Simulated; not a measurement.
# BP (F-43m): Pb_B, q = 0, part 2 of 2

How does the lattice of BP (F-43m) respond to Pb_B at charge 0, and which states lie at the filling edge? The model is a cell of 54 host atoms with 1 B taken out and 1 Pb put in.

Plane-wave PAW DFT, r2SCAN; relaxation and single points of a defect supercell.

So far: Starting point; Geometry, r2SCAN.

## Step 2: Geometry, r2SCAN (continued)

Level of this step: plane-wave PAW DFT, r2SCAN; relaxation of all atoms of a defect supercell; PAW set soft_1.

Relaxation path:

```tsv
step	energy less that of the first step (eV)	largest force component (eV/Å)
1	0.0000	13.9470
2	-9.4450	5.0147
3	-13.3049	0.7233
4	-13.4375	0.2143
5	-13.4431	0.1166
6	-13.4447	0.0050
7	-13.4447	0.0051
```

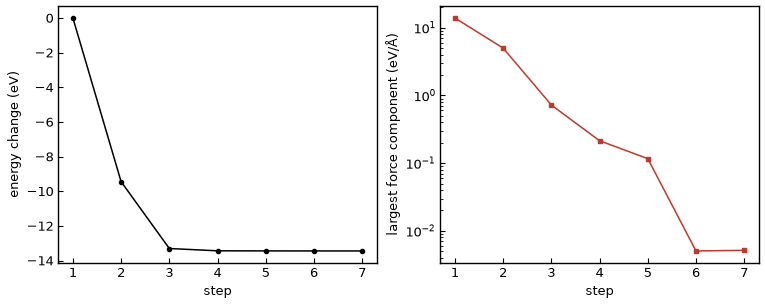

Energy and largest force along the relaxation.

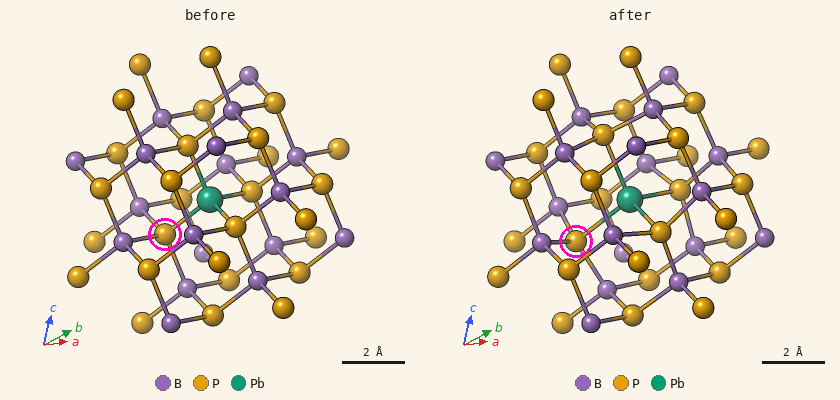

Before and after: the atoms that start within 5 Å of the centre. P22, which moves most, is ringed if it is among them.

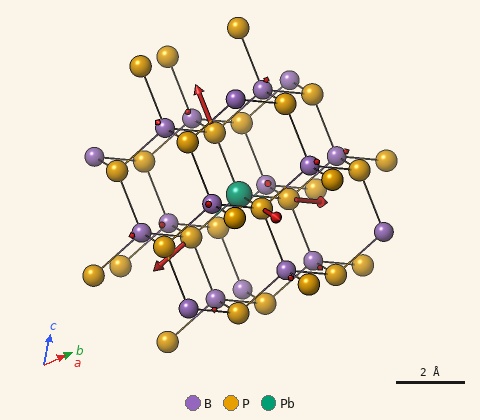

Displacements in the relaxation from the typed sites near the centre, exaggerated, the mean shift taken out; the longest in the cell stands for 0.40 Å.

The atoms that moved most (Å, from the sites as typed, ahead of the random displacement, the mean shift of all atoms taken out):

```tsv
atom	dx	dy	dz	length
P22	-0.228	-0.228	-0.229	0.396
P28	0.226	-0.226	0.226	0.391
P40	-0.226	0.226	0.226	0.391
P24	0.226	0.226	-0.226	0.391
B9	-0.039	-0.005	0.041	0.057
B43	0.040	0.040	0.008	0.057
B53	0.040	0.008	0.040	0.057
B11	0.008	0.040	0.040	0.057
```

The largest force component ends at 0.0051 eV/Å, within the tolerance of 0.02 eV/Å. The energy fell by 13.44 eV, counted from the randomly displaced start.

Neighbours of Pb47 at the end:

```tsv
atom	distance (Å)
P40	2.356
P24	2.356
P28	2.356
P22	2.358
B45	3.262
B41	3.262
B29	3.262
B51	3.264
B5	3.264
B9	3.264
B35	3.264
B37	3.264
B25	3.264
B11	3.266
B53	3.266
B43	3.266
```

## Step 3: Single point on the relaxed structure

This run also reports how far each state near the gap is spread, and the spin density at the nuclei.

Contents of q0_M1.point/input.yaml:

```yaml
crystal:
  checkpoint: "../q0_M1.relax.run"
  host: checkpoint
basis:
  ecutwfc: 500
  xc_grid: 2
hamiltonian:
  xc: r2scan
  pseudopotentials: { kind: paw, paw: { folder: soft_1 } }
kpoints:
  mp_grid: { grid: [2, 2, 2], shift: [0.5, 0.5, 0.5] }
magnetization:
  spin_polarized: true
  initial_magnetization: 1
  spin_locking: { lock_magnetization: hard }
scf:
  occupations: { method: fixed }
  max_iter: 60
output:
  forces: true
  eigenvalues: true
  charged_corrections:
    epsilon: 9.31
    static_epsilon: 9.42
    defect_position: [0.666667, 0.333333, 0.666667]
  eigenstates: { localisation: true }
  populations: true
  efg: {}
  band_densities: [{ bands: [v1, v1] }, { bands: [c1, c1] }]
  write_density: true
  write_potential: true
  volumetric_format: npy
  elf: true
checkpoint:
  read: "../q0_M1.relax.run"
  write: "../q0_M1.point.run"
  compress: false
  write_wavefunctions: false
  write_every: 100000
```

Launch:

```sh
> dft run input.yaml --threads 4 --pin off --max-ram 7536MiB --backend cpu --events-out ev --progress --plain --runs-dir out
```

Numbers of over 12 decimals in the logs are rounded to 6 here.

Output:

```text
[...]
Warning: at least one further symmetry operation maps every atom of the structure, as the run holds it, onto an atom to within 3.61e-5 (fractional), and is not used: no operation is sought that the atoms, as the run holds them, miss by more than 2.00e-5, [...]
[...]
crystal.checkpoint: the structure is that of <dir>, a `relax` run, at its step 7: its result, under r2scan at a charge of 0 e; 54 atoms read, 0 with a starting moment; crystal.structure_sha256 for this input is
Pb: output.efg is read without spin–orbit coupling, which moves field gradients at and beside such atoms by some per cent and up to a factor of two; PAW files take it under magnetization.noncollinear and magnetization.spin_orbit
[...]
Crystal: 54 atoms, lattice volume = 630.129 Å³
Basis set: ecut = 500 eV, 16049 PW (Γ), exchange–correlation on 144×144×144 points (8 copies of the dense FFT grid, shifted against one another)
Bands: 168, of which v1, the nominal top of the filled ones, is band 114 counted from 1 (113 counted from 0)
Symmetry: 1 space group operations
[...]
k-points: 4 of 8 (time reversal used)
[...]
Stability of the state it starts from, as read at its close in the collinear treatment: not read, because the mixer in use, unlike msr1, does not test its closes by its own steps (another_mixer); its run was given moments
Starting moments: Σ|m| = 1 μB on 54 of 54 sites; this step starts from the density that it was given
[...]
SCF iter   1: F=—  HF=-36509.360406 eV  |F-HF|=—  |Δ(HF+E_count)|=         —  Δρ=4.01e-7 (↑4.01e-7 ↓4.01e-7)  dr2=4.60e-9  dr2_τ=1.76e-11  dr2_m=4.09e-12  M=1.000 μB ∫|m|=1.061 μB  β_m=1.20  ethr=6.47e-12  ⟨swp⟩=3.9  Hψ=3185  notcnv=0
[...]
SCF iter   2: F=-36509.360406 eV  HF=-36509.360406 eV  |F-HF|=7.42e-10  |Δ(HF+E_count)|=  5.89e-10  Δρ=3.10e-7 (↑3.10e-7 ↓3.08e-7)  dr2=2.68e-9  dr2_τ=1.03e-11  dr2_m=4.93e-13  M=1.000 μB ∫|m|=1.061 μB  ethr=2.03e-12  ⟨swp⟩=8.4  Hψ=6069  notcnv=0
SCF 1 converged in 2 iterations: F = -36509.360406 eV  dr2 = 2.68e-9
[...]
this state was not tested for a lower state beside it, because the mixer in use, unlike msr1, does not test its closes by its own steps (another_mixer; see scf.mixing.algorithm and scf.lower_state_search)
SCF converged after 2 iterations
Magnetization: 1.0000 μB (114.0000 up, 113.0000 down)
Absolute magnetization: 1.0512 μB (∫|ρ↑−ρ↓|, with the PAW one-centre terms)
[...]
Per-site moments (μB) at R_I (Å): [(0.00499782, 0.808507), (0.00448415, 0.789364), (0.00534271, 0.808777), [... 51 left out ...]
Free energy (F): -36509.360406 eV
[...]
Internal energy: -36509.360406 eV  (E = F + TS)
E sigma→0 (E₀):  -36509.360406 eV
Fermi energy:    11.152035 (↑ 11.152035, ↓ 9.779181) eV
[...]
--- Forces (eV/Å), atoms counted from 1 ---
  atom   1  B     -0.00207943     0.00451831     0.00004955
  atom   2  P     -0.00014578    -0.00213018    -0.00100269
  [... 8 atoms left out ...]
  atom  11  B     -0.00114218     0.00084220     0.00067275
  [... 10 atoms left out ...]
  atom  22  P     -0.00053731    -0.00121274    -0.00056681
  [... 1 atom left out ...]
  atom  24  P     -0.00050754    -0.00313835     0.00027516
  atom  25  B     -0.00146597     0.00517809    -0.00047778
  [... 2 atoms left out ...]
  atom  28  P     -0.00429730     0.00371835    -0.00324408
  [... 8 atoms left out ...]
  atom  37  B     -0.00004817    -0.00023147    -0.00064306
  [... 2 atoms left out ...]
  atom  40  P      0.00013985    -0.00204419    -0.00301879
  [... 2 atoms left out ...]
  atom  43  B     -0.00156529     0.00067030    -0.00143217
  [... 3 atoms left out ...]
  atom  47  Pb     0.00186324    -0.00053637     0.00083080
  [... 5 atoms left out ...]
  atom  53  B     -0.00058265    -0.00089152    -0.00006658
  [... 1 atom left out ...]
  max |Σ_I F_I| component: 2.78e-3 eV/Å
--- PAW observables at the nuclei: V_zz in 10²¹ V/m², potentials from the cell's mean, atoms counted from 1 ---
  [... 20 lines on atoms farther from the defect left out ...]
  atom  11  B  V_zz =    -0.327889   η = 0.6128   by run symmetry: allowed
            electrostatic potential = -326.726391 V   contact ρ = 485.121903 e/Å³   contact ρ_s (e/Å³): all electrons +0.127562, valence +0.118762
  [... 20 lines on atoms farther from the defect left out ...]
  atom  22  P  V_zz =    +1.641667   η = 0.0008   by run symmetry: allowed
[...]
atom  24  P  V_zz =    +1.185736   η = 0.1433   by run symmetry: allowed
[...]
atom  25  B  V_zz =    -0.363562   η = 0.3762   by run symmetry: allowed
[...]
atom  28  P  V_zz =    +1.187949   η = 0.1444   by run symmetry: allowed
[...]
atom  37  B  V_zz =    -0.364023   η = 0.3723   by run symmetry: allowed
[...]
atom  40  P  V_zz =    +1.187600   η = 0.1424   by run symmetry: allowed
[...]
atom  43  B  V_zz =    -0.327791   η = 0.6133   by run symmetry: allowed
[...]
atom  47  Pb V_zz =    +1.928214   η = 0.0135   by run symmetry: allowed
[...]
atom  53  B  V_zz =    -0.328147   η = 0.6138   by run symmetry: allowed
[...]
--- Band table (eV; the first three rows and the last of 8) ---
[...]
[... further k-points left out ...]
--- Löwdin populations: 54 sites ---
  site symbol       q [e]    m [muB]
     0      B      3.6442     0.0133
     1      P      4.2680     0.0123
  [... 8 atoms left out ...]
    10      B      3.6648     0.0181
  [... 10 atoms left out ...]
    21      P      4.4515     0.0535
  [... 1 atom left out ...]
    23      P      4.4581     0.0534
    24      B      3.6621     0.0111
  [... 2 atoms left out ...]
    27      P      4.4581     0.0535
  [... 8 atoms left out ...]
    36      B      3.6621     0.0111
  [... 2 atoms left out ...]
    39      P      4.4581     0.0535
  [... 2 atoms left out ...]
    42      B      3.6648     0.0181
  [... 3 atoms left out ...]
    46     Pb     13.5309     0.0507
  [... 5 atoms left out ...]
    52      B      3.6648     0.0181
  [... 1 atom left out ...]
  spilling = 0.008984 (of n_electrons = 227.000000)
--- Band densities, each state counted as filled ---
  window                                       electrons  max residual (eV)  cut levels
  bands: [v1, v1]                    1.000000 + 1.000000             3.6e-5           0
  bands: [c1, c1]                    1.000000 + 1.000000             3.1e-4           2
```

Elapsed: 32 s, on 4 threads of Intel Xeon Platinum 8559C (Emerald Rapids), shared host; peak memory 3.1 GiB.

From eigenstates.tsv, first k-point; energies on the run's zero. The participation number counts the atoms that a state is spread over, of 54; bands count from 0.

```tsv
spin	band	energy (eV)	occupation	participation	largest share on	share
down	107	8.354	1.00	44.6	P30	0.04
down	108	8.854	1.00	37.4	P28	0.07
down	109	8.855	1.00	37.4	P40	0.07
down	110	8.988	1.00	29.4	P22	0.09
down	111	9.779	1.00	29.9	P28	0.08
down	112	9.779	1.00	29.9	P40	0.09
down	113	11.239	0.00	42.2	Pb47	0.05
down	114	11.543	0.00	51.4	P32	0.03
down	115	11.543	0.00	51.4	P16	0.03
down	116	11.832	0.00	50.3	P52	0.03
down	117	11.832	0.00	50.3	P36	0.03
up	108	8.828	1.00	37.4	P28	0.07
up	109	8.828	1.00	37.4	P40	0.07
up	110	8.950	1.00	31.1	P22	0.09
up	111	9.751	1.00	31.2	P28	0.08
up	112	9.751	1.00	31.2	P40	0.09
up	113	11.092	1.00	38.1	Pb47	0.06
up	114	11.498	0.00	50.6	P32	0.03
up	115	11.498	0.00	50.6	P16	0.03
up	116	11.795	0.00	50.5	P52	0.03
up	117	11.795	0.00	50.5	P20	0.03
up	118	11.839	0.00	44.4	P22	0.04
```

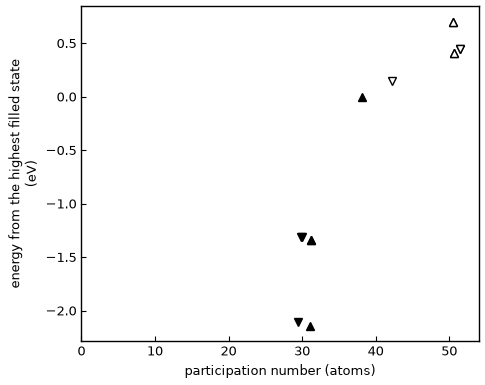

States next to the filling edge at the first k-point: energy against spread. Filled marks are occupied, open marks empty; triangles up and down are the spins.

Under r2SCAN at the first k-point of a 2×2×2 shifted mesh, the highest filled state is spin up, spread over 38 of 54 atoms, and the lowest empty one, 0.15 eV above it, is spin down, spread over 42 of 54 atoms.

Valence electrons by atom (Löwdin), nearest atoms first, with the excess over far atoms of the same element, which can also hold differences between inequivalent host sites (the log counts sites from 0):

```tsv
atom	distance from the centre (Å)	electrons	excess
Pb47	0.01	13.531	-
P24	2.35	4.458	0.173
P28	2.35	4.458	0.173
P40	2.36	4.458	0.173
P22	2.36	4.452	0.167
B43	3.26	3.665	0.025
B53	3.26	3.665	0.025
B11	3.26	3.665	0.025
```

The atoms' spheres hold 0.30 of the 1 μB, none over 0.03 μB.

Isotropic hyperfine couplings from the contact spin densities (Fermi contact term with core polarisation, no dipolar part), the largest:

```tsv
atom	isotope	distance from the centre (Å)	contact spin density (e/Å³)	A (MHz)
Pb47	207Pb	0.01	37.8	5315.9
P48	31P	5.89	0.218	58.5
P24	31P	2.35	0.175	46.9
P28	31P	2.35	0.175	46.9
P40	31P	2.36	0.175	46.9
P16	31P	4.94	0.144	38.8
P32	31P	4.94	0.144	38.7
P2	31P	4.94	0.144	38.7
B21	11B	5.55	0.141	29.9
P22	31P	2.36	0.110	29.5
```

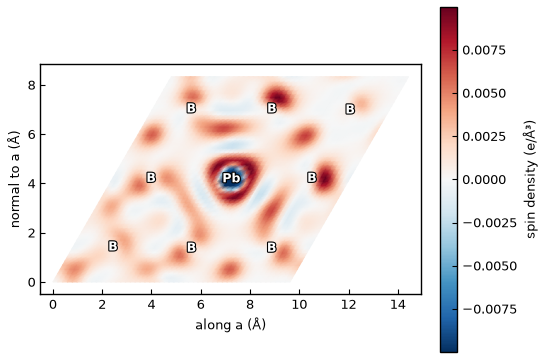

Spin density in the ac plane at fractional y = 0.333, through the centre, with atoms of B and Pb within 0.45 Å of it.

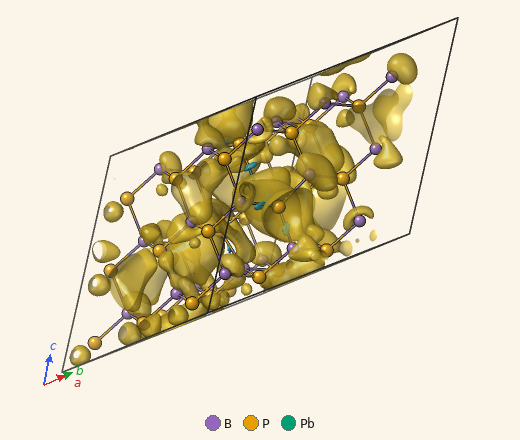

Surfaces of spin density = ±0.0027 e/Å³, which hold about 50 % of the integral of its size. The two colours are the two signs.

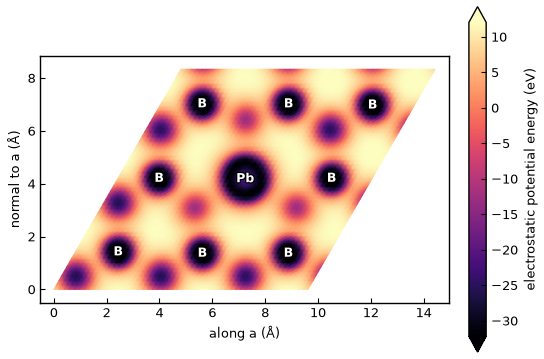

Electrostatic potential energy in the ac plane at fractional y = 0.333, through the centre, with atoms of B and Pb within 0.45 Å of it. With pseudopotentials it is smooth inside the atoms' cores, unlike the true potential.

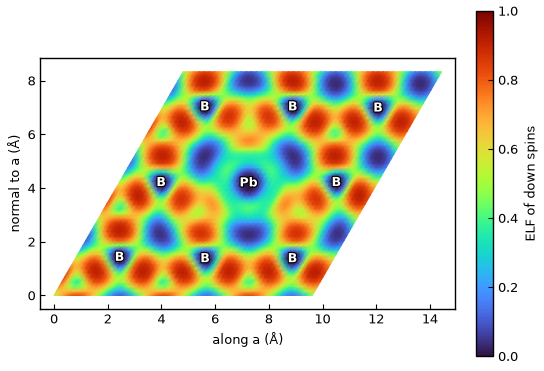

ELF of down spins in the ac plane at fractional y = 0.333, through the centre, with atoms of B and Pb within 0.45 Å of it. It is the smooth field of the valence electrons, not physical close to the nuclei.

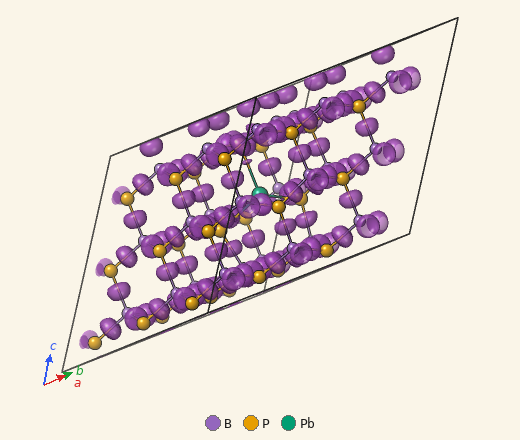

Surface of ELF of down spins = 0.85.

From the caveats of place-levels on the r2SCAN run of this state at a 2×2×2 shifted mesh, each cut to its opening words:

- charge 0 (1 μB): its alignment with the host at atomic sites is doubtful: the mean over the far sites moves by +0.0646 eV from their farther parts to their nearer, more than [...]
- charge 0 (1 μB): flagged: stability check not made

## Step 4: What came out

```
charge                                                                 : 0
total moment                                                           : 1.00 μB, locked in the input
energy gained in the first finished relaxation of this state as set up : 13.44 eV, from the randomly displaced start
largest displacement from the ideal sites                              : 0.40 Å
neighbours of Pb47                                                     : P 2.36, P 2.36, P 2.36, P 2.36, B 3.26, B 3.26, B 3.26, B 3.26, B 3.26, B 3.26, B 3.26, B 3.26, B 3.26, B 3.27 Å
move of Pb47 off its site                                              : 0.00 Å
highest filled state at the first k-point                              : spin up, spread over 38 of 54 atoms
lowest empty state at the first k-point                                : 0.15 eV above it, spin down, spread over 42 of 54 atoms
```

At charge 0 the cell relaxes by 13.44 eV from its start (a figure that depends in part on that start) in its first finished relaxation; after the last one (r2SCAN) atoms stand up to 0.40 Å from the ideal sites; at the first k-point the highest filled state is spread over 38 of 54 atoms and the lowest empty one lies 0.15 eV above it. place-levels (r2SCAN) holds charge 0 at 1 μB, and puts (+1/0) at 1.22 eV and (0/−1) at 1.47 eV (with band filling) above the valence top, with a gap of 1.41 eV. The energy fell by 13.445 eV from the randomly displaced start; against the sites as typed, P22 ends farthest off, by 0.40 Å, once the mean shift is taken out. Under r2SCAN the spin or a carrier reads as spread out; as far as it is, those hyperfine couplings shrink as the cell grows and aren't those of a centre alone. What this leaves open: r2SCAN makes the gap too small and tends to spread out bound carriers; spin–orbit coupling, which can matter with heavy atoms, is left out.

[Logs are printed without paths, hosts, clocks, repeated set-up lines and the standing remarks that a program may print on its own settings, such as how far it seeks lower states.]

[Hosts, paths, dates, database ids (printed as entryN), source tags and the programs' standing remarks are cut or masked in the printed files.]

[A defect's name tells the site on which it was built; relaxed atoms can leave that site.]

[For some hosts the program warned that the k-mesh of the response run may be too coarse for force constants and the static dielectric constant; such warnings are not shown here.]
